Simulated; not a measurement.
**Single-point calculation, with input and output: BaAlGeH**

The run: single-point calculation of BaAlGeH (4 atoms in the cell). Method and program: DFT, PBE, plane waves, PAW, no spin polarisation.

The structure derives from a Materials Project entry. Figures and captions count atoms from 1; the log counts them from 0 in places.

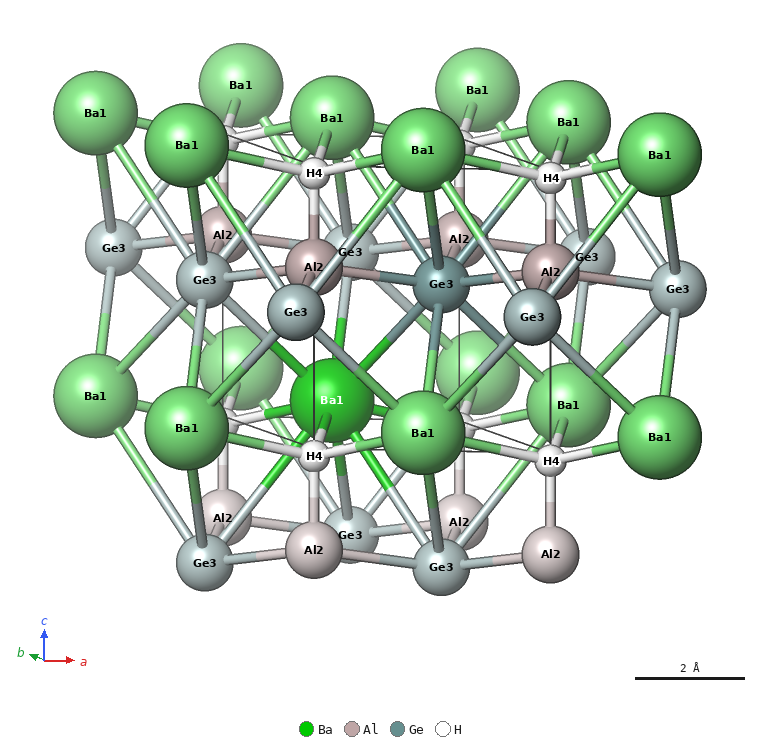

Figure 1. The structure as given in the input (ball-and-stick view of the cell of the calculation, seen slightly off an axis; neighbours outside the cell are drawn fainter; atoms are numbered from 1 in the order of the input). An atom can appear more than once, as a periodic image.

### Input
```yaml
crystal:
  lattice:
    - [4.3823160144, 0.0, 0.0]
    - [-2.1911580072, 3.7951969959, 0.0]
    - [0.0, 0.0, 5.250054]
  atoms:
    - { symbol: Ba, position: [0.3333333333, 0.6666666667, 0.099017] }
    - { symbol: Al, position: [0.0, 0.0, 0.641351] }
    - { symbol: Ge, position: [0.6666666667, 0.3333333333, 0.552739] }
    - { symbol: H, position: [0.0, 0.0, 0.972894] }
kpoints:
  mp_grid: { grid: [5, 5, 4] }
scf:
  occupations: { method: methfessel_paxton, width: 0.005 }
  eigensolver: { kind: davidson }
hamiltonian:
  xc: pbe
  pseudopotentials: { kind: paw }
output:
  forces: true
  stress: true
  eigenvalues: true
  populations: true
```

Run on 1 thread of Intel Xeon @ 2.50GHz (Skylake/Cascade Lake), 32 GiB of memory available, shared host.

Run as:
```bash
dft run input.yaml --threads 1 --pin off --max-ram 3072MiB --backend cpu --events-out ev --progress --plain --runs-dir out
```

### What the program printed
```
Engine: dft, x86_64-unknown-linux-gnu
Pseudopotentials: kind: paw
Pseudopotential: Ba, paw, valence charge 10, recommended cutoff 420 eV (normal), Ba.paw
Pseudopotential: Al, paw, valence charge 3, recommended cutoff 420 eV (normal), Al.paw
Pseudopotential: Ge, paw, valence charge 14, recommended cutoff 420 eV (normal), Ge.paw
Pseudopotential: H, paw, valence charge 1, recommended cutoff 420 eV (normal), H.paw
Functional definition: PBE
  parameter kappa = 0.804
  parameter beta = 0.06672455060314922
  exchange = pbe_x(kappa = kappa, mu = beta*pi^2/3)
  correlation = pbe_c(beta = beta)
Crystal: 4 atoms, lattice volume = 87.318 Å³
Basis set: ecut = 420 eV, 1727 PW (Γ), exchange–correlation on 60×60×72 points (8 copies of the dense FFT grid, shifted against one another)
Bands: 18, of which v1, the nominal top of the filled ones, is band 14 counted from 1 (13 counted from 0)
Symmetry: 6 space group operations
Space group: P3m1 (ITA 156), of the structure as read, at distance tolerance 4.4e-5 Å
k-points: 17 of 100 (time reversal used)
Non-local potential: Ba, projectors of the file, l = 0: 3, l = 1: 2, l = 2: 2, l = 3: 2
Non-local potential: Al, projectors of the file, l = 0: 2, l = 1: 2, l = 2: 1
Non-local potential: Ge, projectors of the file, l = 0: 2, l = 1: 2, l = 2: 3, l = 3: 1
Non-local potential: H, projectors of the file, l = 0: 2, l = 1: 1
PAW form: soft (Blöchl's): semilocal exchange-correlation on the pseudo side does not see the compensation charge
PAW one-centre angular grid: Ba, 194 points (default); XC on 64 Gauss nodes
PAW one-centre angular grid: Al, 110 points (default); XC on 64 Gauss nodes
PAW one-centre angular grid: Ge, 590 points (default); XC on 64 Gauss nodes
PAW one-centre angular grid: H, 110 points (default); XC on 64 Gauss nodes
Initial density: superposition of atomic densities (neutral atoms: chi_scale 0, normalization atom), corrected by the library's trained network
Initial wavefunctions: pseudopotential atomic-orbital guess
Functional: x = pbe(κ = 0.804, μ = 0.2195149727645171), c = pbe(β = 0.06672455060314922)
SCF iter   1: F=—  HF=-10800.005864 eV  |F-HF|=—  |Δ(HF+E_count)|=         —  Δρ=1.72e-3  dr2=3.15e-3  ethr=1.77e-3  ⟨swp⟩=14.3  Hψ=1749  notcnv=0
preconditioner: auto → Resta (q_TF=auto, 2.257 Å⁻¹)  ε∞=3.5  [insulator: Δε(μ)=0.877 eV  Ē_g=9.989 eV  σ=0.005 eV  W_gap=1.00  n_scr=20 (ndim 8)  ℏωp=15.9 eV  f_vac=0.000  D(μ)=0.00/eV (n_scr^D=0)  ε∞_Penn≈3.5]
SCF iter   2: F=—  HF=-10800.007535 eV  |F-HF|=—  |Δ(HF+E_count)|=   1.67e-3  S|Δr|=    0.00e0  Δρ=9.80e-4  dr2=1.02e-3  ethr=1.13e-5  ⟨swp⟩=7.1  Hψ=1180  notcnv=0  defer=11
iter 3 solved again at ethr=1.57e-7 eV; its pass at ethr=3.64e-6 eV (dr2=4.40e-5 eV) is discarded
SCF iter   3: F=—  HF=-10800.007577 eV  |F-HF|=—  |Δ(HF+E_count)|=   4.19e-5  S|Δr|=    0.00e0  Δρ=2.54e-4  dr2=4.98e-5  ethr=1.57e-7  ⟨swp⟩=5.4  Hψ=1755  notcnv=0  defer=8
SCF iter   4: F=—  HF=-10800.007477 eV  |F-HF|=—  |Δ(HF+E_count)|=   1.00e-4  S|Δr|=    0.00e0  Δρ=9.37e-5  dr2=1.53e-5  ethr=1.57e-7  ⟨swp⟩=3.5  Hψ=720  notcnv=0  defer=10
SCF iter   5: F=—  HF=-10800.007476 eV  |F-HF|=—  |Δ(HF+E_count)|=   8.58e-7  S|Δr|=    0.00e0  Δρ=3.95e-5  dr2=2.08e-6  ethr=5.47e-8  ⟨swp⟩=3.8  Hψ=738  notcnv=0  defer=3
SCF iter   6: F=—  HF=-10800.007476 eV  |F-HF|=—  |Δ(HF+E_count)|=   5.06e-7  S|Δr|=    0.00e0  Δρ=1.00e-5  dr2=1.59e-7  ethr=7.43e-9  ⟨swp⟩=3.8  Hψ=737  notcnv=0  defer=2
SCF iter   7: F=-10800.007477 eV  HF=-10800.007477 eV  |F-HF|=8.37e-10  |Δ(HF+E_count)|=   8.97e-8  S|Δr|=    0.00e0  Δρ=1.93e-6  dr2=7.08e-9  ethr=5.67e-10  ⟨swp⟩=4.6  Hψ=756  notcnv=0  defer=2
SCF 1 converged in 7 iterations: F = -10800.007477 eV  dr2 = 7.08e-9
  Residual-converged pass: ⟨swp⟩=3.9  Hψ=849  notcnv=0  max |occ|·‖R‖ = 6.6e-6 eV (tolerance 6.7e-6 eV)  dr2=8.29e-9  dr2_onsite=7.07e-10  max |Δocc| = 0.0e0
  greatest PAW one-centre occupation: 0.998 electrons in one spin orbital (limit 2), on the Ge atom at site 2 (counted from 0), in its partial waves of l = 2
SCF converged after 7 iterations
Stability not checked: this state was not tested for a lower state beside it, because cold or Methfessel-Paxton smearing, or corrected tetrahedra, fill the levels in a way that the test cannot read (fill_not_monotonic; see scf.lower_state_search)
Free energy (F): -10800.007477 eV
Harris-Foulkes:  -10800.007477 eV  (|F-HF|=8.37e-10)
Internal energy: -10800.007477 eV  (E = F + TS)
E sigma→0 (E₀):  -10800.007477 eV
Fermi energy:    7.842738 eV
Step filling:    the computed levels leave a gap of 0.9010 eV = 180.2 smearing widths at the electron count; against every level under it full and every level over it empty, smearing changes F+E_penalty+E_count by +0.00e0 meV and its σ→0 estimate by +0.00e0 meV
--- Per-component energies (eV) ---
  E_band       = -190.209767
  E_kinetic    = 316.349478
  E_local      = -3010.357783  (includes V_loc(G=0)·N_el)
  E_nonlocal   = 486.953332
  E_hartree    = 1305.828160
  E_xc         = -292.714979
  E_vxc        = -241.355037  (∫ρ·V_xc dr)
  E_paw        = -7713.719125  (= ΣΔE_a)
  E_vpaw       = -353.456548  (= ΣTr[D̂ρ^β])
  E_aug_tail   = -0.000831  (compensation charges beyond the density's cutoff)
  E_ewald      = -1892.345729
  E_smearing   = -0.000000  (= −TS)
  E_closure    = -0.000000  (closes the sum)
  Σ components = -10800.007477   (vs F -10800.007477, Δ=0.00e0)
--- Forces (eV/Å), atoms counted from 1 ---
  atom   1  Ba     0.00000000    -0.00000000     0.03767848
  atom   2  Al     0.00000000     0.00000000    -0.01361701
  atom   3  Ge     0.00000000    -0.00000000    -0.00764234
  atom   4  H     -0.00000000    -0.00000000    -0.01640374
  max |Σ_I F_I| component: 1.54e-5 eV/Å
--- Stress (GPa, compression-positive) ---
       -0.325340       0.000000      -0.000000
        0.000000      -0.325340      -0.000000
       -0.000000      -0.000000      -0.455698
  P = ⅓ Tr σ = -0.3688 GPa (-3.688 kbar)
--- Band table (eV; the first three rows and the last of 17) ---
  k-point 0: bands = ["-19.8741", "-15.8454", "-15.8454", "-15.8070", "-15.8070", "-15.8031", "-5.2508", "-4.9123", "-4.9123", "-1.6931", "3.1256", "6.7001", "7.0523", "7.0523", "8.5232", "10.6713", "10.6713", "11.7499"]
  k-point 1: bands = ["-19.8727", "-15.8453", "-15.8453", "-15.8071", "-15.8071", "-15.8030", "-5.3799", "-4.9085", "-4.9085", "-1.3344", "2.6868", "6.9920", "7.2038", "7.2038", "8.6778", "9.8366", "9.8366", "10.7767"]
  k-point 2: bands = ["-19.8713", "-15.8453", "-15.8453", "-15.8071", "-15.8071", "-15.8030", "-5.4956", "-4.9048", "-4.9048", "-0.9305", "2.2116", "7.3892", "7.3922", "7.3922", "8.6615", "9.3924", "9.3924", "10.1572"]
  k-point 16: bands = ["-19.8270", "-15.8450", "-15.8432", "-15.8078", "-15.8071", "-15.8011", "-5.4334", "-5.2081", "-5.1503", "-0.1798", "1.8503", "4.3409", "5.4477", "6.8871", "10.3277", "10.8258", "11.8159", "12.0528"]
--- Löwdin populations: 4 sites ---
  site symbol       q [e]
     0     Ba      8.2376
     1     Al      3.1086
     2     Ge     14.9644
     3      H      1.3659
  spilling = 0.011553 (of n_electrons = 28.000000)
```

### File populations.tsv
```
# site	symbol	l	j	q
# orbitals = lowdin
# n_electrons = 28.000000
# spilling = 0.011553
0	Ba	0_5S	-	1.933566
0	Ba	0_6S	-	0.348831
0	Ba	1_5P	-	5.955236
1	Al	0_3S	-	0.939422
1	Al	1_3P	-	2.169151
2	Ge	0_4S	-	1.382079
2	Ge	1_4P	-	3.585476
2	Ge	2_3D	-	9.996834
3	H	0_1S	-	1.365930
```

### Key numbers

```tsv
quantity	value
outcome	converged
space group (tolerance 0.01 Å)	P3m1 (156)
electrons treated	28
free energy	−10800.0075 eV
Fermi energy	7.843 eV
gap on the k-point mesh	0.90 eV
pressure	−0.37 GPa
largest force (length of the vector)	0.038 eV/Å
wall time	5.2 s
peak memory	0.39 GiB
```

### Notes

Settings chosen away from the usual ones: scf.eigensolver.kind = "davidson", scf.occupations.method = "methfessel_paxton", scf.occupations.width = 0.005.
